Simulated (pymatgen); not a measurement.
# What a change of the lattice constants does to the lines of AlNi

AlNi (space group Cmmm, No. 65), a = 3.877 Å, b = 3.906 Å and c = 3.099 Å (computed by DFT). Kinematic patterns for Cu Kα radiation (1.5418 Å), computed for this cell and for copies with all axes scaled by −2.0 % and +0.5 %.

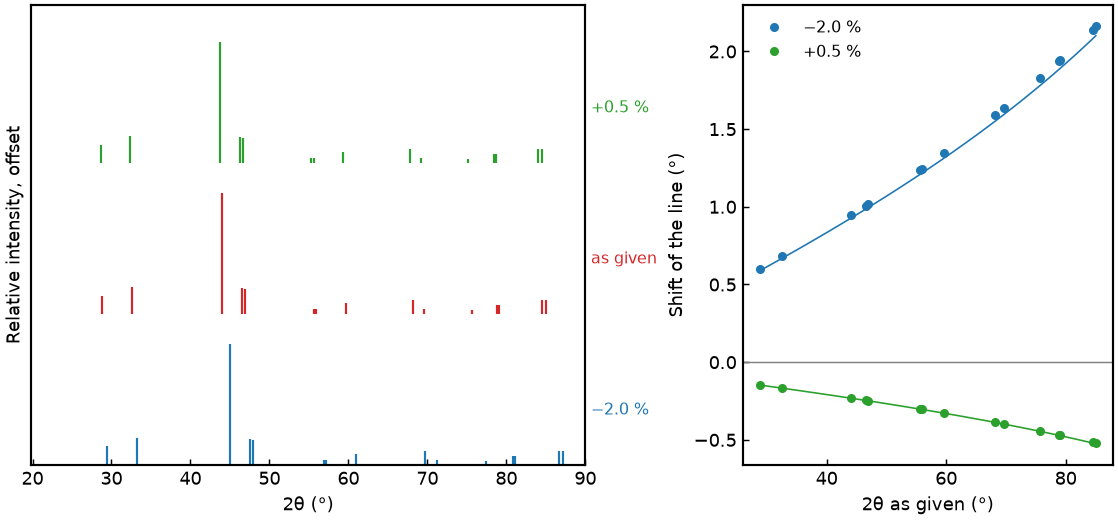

When every axis shrinks by 2.0 %, (001) at 28.80° moves by 0.60° and (311) at 85.02° by 2.16°. Differentiating Bragg's law gives Δ(2θ) = −2 tan θ · Δd/d (the curves on the right), so the same strain shifts lines at high angles most. That's why lattice constants are best taken from them. The structure is taken as given: this run doesn't tell whether it is the form that the compound takes at room conditions.

Wall times of the underlying runs (pymatgen, X-ray powder pattern, AlNi): 3 runs, 1.9 s each, on 1 thread of Arm Neoverse N1, shared host.
